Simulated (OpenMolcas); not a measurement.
Run report: V⁴⁺, multiconfigurational calculation

V⁴⁺, among 6 point charges of −1.5 e at 1.84 Å, trigonal antiprism (D3d), axial distortion 1.06, whose field is part of the energies. Computed at this level: state-averaged CASSCF, active space 1 electron in the shell 3d, basis ANO-RCC-VDZP, DKH2 scalar Hamiltonian, spin-orbit coupling by RASSI with atomic mean-field integrals (OpenMolcas).

### Input file
```
&GATEWAY
Coord
1

V 0.0 0.0 0.0
Basis=ANO-RCC-VDZP
Group=XYZ
NoMove
AngMom=0.0 0.0 0.0
AMFI
XField
3 Angstrom 0
0.000000 1.560744 0.974514 -1.500000
1.351644 -0.780372 0.974514 -1.500000
1.351644 0.780372 -0.974514 -1.500000
&SEWARD
&RASSCF
FileOrb=start.orb
Symmetry=1
Spin=2
nActEl=1 0 0
Inactive=3 6
Ras2=5 0
CIRoot=5 5 1
SDav=5
CIMx=300
Iter=120 100
PrWF=0.3
OrbListing=Nothing
MaxOrb=0
>>> COPY $Project.JobIph JOB001
&RASSI
NrOfJobIphs=1 5
1 2 3 4 5
IphNames
JOB001
EJob
SpinOrbit
DIPRint=1.0
SOCoupling=1000.0
Subsets=2
Property=9
'ANGMOM' 1 'ANGMOM' 2 'ANGMOM' 3 'MLTPL  1' 1 'MLTPL  1' 2 'MLTPL  1' 3
'AMFI' 1 'AMFI' 2 'AMFI' 3
SOProperty=3
'ANGMOM' 1 'ANGMOM' 2 'ANGMOM' 3
```

The file start.orb holds starting orbitals from an earlier step. A driver script formed the levels outside the program, from RASSI's spin-orbit matrix and the active-space energies, averaged over the components of each term or state.

Hardware: 1 thread of Intel Xeon (Granite Rapids), 64 GiB of memory available, shared host.

Command:
```bash
OMP_NUM_THREADS=1 MOLCAS_MEM=1689 MOLCAS_PROJECT=a pymolcas a.inp > a.log  # once for each step of the input, in one work folder
```

### Output (extracts)
```
--- SEWARD ---
Basis set label: V.ANO-RCC...5S4P2D1F.

      Electronic valence basis set:
      ------------------
      Associated Effective Charge  23.000000 au
      Associated Actual Charge     23.000000 au
      Nuclear Model: Point charge

      Shell  nPrim  nBasis  Cartesian Spherical Contaminant
         s      21       5        X
         p      15       4        X
         d      10       2                 X
         f       6       1                 X
                  Relativistic Douglas-Kroll-Hess integrals:
                    - DKH order of Hamiltonian: 2
                    - DKH order of Properties : 0
                  Atomic mean-field integrals
--- RASSCF ---
Wave function specifications:
      -----------------------------

      Number of closed shell electrons          18
      Number of electrons in active shells       1
      Max number of holes in RAS1 space          0
      Max nr of electrons in RAS3 space          0
      Number of inactive orbitals                9
      Number of active orbitals                  5
      Number of secondary orbitals              20
      Spin quantum number                      0.5
      State symmetry                             1
Orbital specifications:
      -----------------------

      Symmetry species                           1   2
                                                ag  au
      Frozen orbitals                            0   0
      Inactive orbitals                          3   6
      Active orbitals                            5   0
      RAS1 orbitals                              0   0
      RAS2 orbitals                              5   0
      RAS3 orbitals                              0   0
      Secondary orbitals                         7  13
      Deleted orbitals                           0   0
      Number of basis functions                 15  19
      Number of CSFs                             5
      Number of root(s) required                 5
      Iter CI   SX   CI       RASSCF       Energy    max ROT     max BLB   max BLB  Level Ln srch  Step   QN
          iter iter root      energy       change     param      element    value   shift minimum  type update
 Nr of preliminary CI iterations:   1
        1   1    7    0  -954.77334294    0.00E+00   2.76E-01*   4  10 2 -5.35E-01*  0.37   0.00    SX    NO
        2   1    7    0  -955.03857924   -2.65E-01*  3.46E-02    3  12 2 -4.79E-02*  0.50   0.00    SX    NO
        3   1    7    0  -955.04150962   -2.93E-03* -5.58E-03    6  12 2  1.04E-02*  0.50   0.00    SX    NO
        4   1    6    0  -955.04161256   -1.03E-04*  9.96E-04    6  12 2  2.20E-03*  0.51   0.00    SX    NO
        5   1    5    0  -955.04161672   -4.17E-06* -2.31E-04    6  12 2  4.67E-04*  0.51   1.26    QN   YES
        6   1    4    0  -955.04161691   -1.87E-07* -5.59E-06    5   8 2  1.75E-05   0.51   1.01    QN   YES
        7   1    3    0  -955.04161691   -2.20E-10   1.89E-06    5   8 2  3.66E-06   0.51   1.27    QN   YES
      Convergence after  7 iterations
        8   1    3    0  -955.04161691   -1.07E-11   1.89E-06    6   9 2 -1.71E-07   0.51   1.27    QN   YES
      Natural orbitals and occupation numbers for root  1
      sym 1:  -0.000000   0.000000   1.000000  -0.000000   0.000000
      Natural orbitals and occupation numbers for root  2
      sym 1:   0.000000   0.000000   0.000000  -0.000000   1.000000
      Natural orbitals and occupation numbers for root  3
      sym 1:   0.000000   1.000000   0.000000  -0.000000  -0.000000
::    RASSCF root number  1 Total energy:   -955.05523391
::    RASSCF root number  2 Total energy:   -955.04831142
::    RASSCF root number  3 Total energy:   -955.04831142
::    RASSCF root number  4 Total energy:   -955.02811391
::    RASSCF root number  5 Total energy:   -955.02811390
--- RASSI ---
SPIN-FREE ENERGIES:
  (Shifted by EMIN (a.u.) =       -955.0552339077)

 SF State       Relative EMIN(au)   Rel lowest level(eV)    D:o, cm**(-1)      L_eff

     1             0.0000000000        0.0000000000              0.0000         2.0
     2             0.0069224868        0.1883704630           1519.3102         2.0
     3             0.0069224899        0.1883705453           1519.3109         2.0
     4             0.0271200013        0.7379728310           5952.1523         2.0
     5             0.0271200052        0.7379729353           5952.1531         2.0
     Dipole printing threshold changed to   1.00000000E+00
Eigenvalues of complex Hamiltonian:
   -----------------------------------
  (Shifted by EMIN (a.u.) =       -955.0552339077)

 SO State       Relative EMIN(au)   Rel lowest level(eV)    D:o, cm**(-1)     J-value

     1            -0.0001752409        0.0000000000              0.0000         2.0
     2            -0.0001752409        0.0000000000              0.0000         2.0
     3             0.0067101434        0.1873608528           1511.1672         1.5
     4             0.0067101434        0.1873608528           1511.1672         1.5
     5             0.0071628380        0.1996793004           1610.5222         1.8
     6             0.0071628380        0.1996793004           1610.5222         1.8
     7             0.0267887510        0.7337276005           5917.9122         1.6
     8             0.0267887510        0.7337276005           5917.9122         1.6
     9             0.0275984917        0.7557617663           6095.6297         1.5
    10             0.0275984917        0.7557617663           6095.6297         1.5
Weights of the five most important spin-orbit-free states for each spin-orbit state.

 SO State  Total energy (au)           Spin-free states, spin, and weights
 -------------------------------------------------------------------------------------------------------
    1        -0.000175       1 0.5  0.9785    2 0.5  0.0101    3 0.5  0.0101    4 0.5  0.0006    5 0.5  0.0006
    2        -0.000175       1 0.5  0.9785    2 0.5  0.0101    3 0.5  0.0101    4 0.5  0.0006    5 0.5  0.0006
    3         0.006710       2 0.5  0.4977    3 0.5  0.4977    4 0.5  0.0023    5 0.5  0.0023    1 0.5  0.0000
    4         0.006710       2 0.5  0.4977    3 0.5  0.4977    4 0.5  0.0023    5 0.5  0.0023    1 0.5  0.0000
    5         0.007163       3 0.5  0.4892    2 0.5  0.4892    1 0.5  0.0206    5 0.5  0.0005    4 0.5  0.0005
    6         0.007163       3 0.5  0.4892    2 0.5  0.4892    1 0.5  0.0206    5 0.5  0.0005    4 0.5  0.0005
    7         0.026789       4 0.5  0.4977    5 0.5  0.4977    2 0.5  0.0023    3 0.5  0.0023    1 0.5  0.0000
    8         0.026789       4 0.5  0.4977    5 0.5  0.4977    2 0.5  0.0023    3 0.5  0.0023    1 0.5  0.0000
    9         0.027598       5 0.5  0.4989    4 0.5  0.4989    1 0.5  0.0009    3 0.5  0.0007    2 0.5  0.0007
   10         0.027598       5 0.5  0.4989    4 0.5  0.4989    1 0.5  0.0009    3 0.5  0.0007    2 0.5  0.0007
 -------------------------------------------------------------------------------------------------------
```

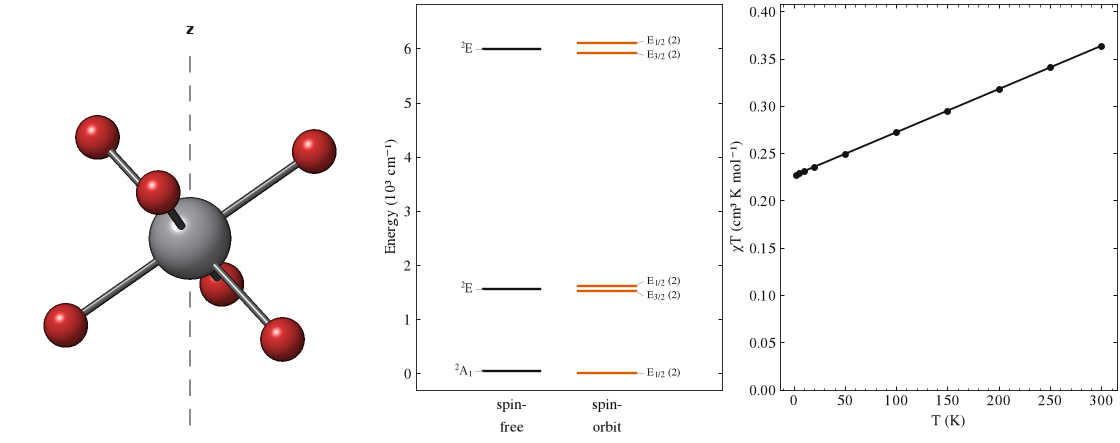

Figure 1. V⁴⁺ (3d) among 6 point charges of −1.5 e at 1.84 Å, arranged as: trigonal antiprism (D3d), axial distortion 1.06, with its levels and susceptibility. Labels give the representation in O, Td, D4 or D3 as the site allows (double group for half-integer spin) where it could be assigned and, in brackets, the degeneracy; spin-free states, where drawn, share the zero of the spin-orbit levels. Powder susceptibility by Van Vleck's formula. The ground level is E₁/₂, a Kramers doublet, 100 % from states of spin multiplicity 2. Its principal g values are 1.32, 1.32 and 1.93. The next level lies at 1,510 cm⁻¹ (E₃/₂). The lowest spin-free state is ²A₁, from the free-ion D term; of the same spin there follow at 1,520 cm⁻¹ (²E) and 5,950 cm⁻¹ (²E) above it. χT is 0.227 cm³ K mol⁻¹ at 2 K and 0.363 at 300 K, an effective moment of 1.71 μB.

### Summary

- outcome: converged
- energy of the lowest spin-free term: −955.05523 hartree
- energy of the lowest spin-orbit level: −955.05541 hartree
- largest spread among components of a term: 0.0 cm⁻¹
- wall time: 0.98 s

### Notes

To bear in mind: point charges lack covalency, field too small at true ligand charges.
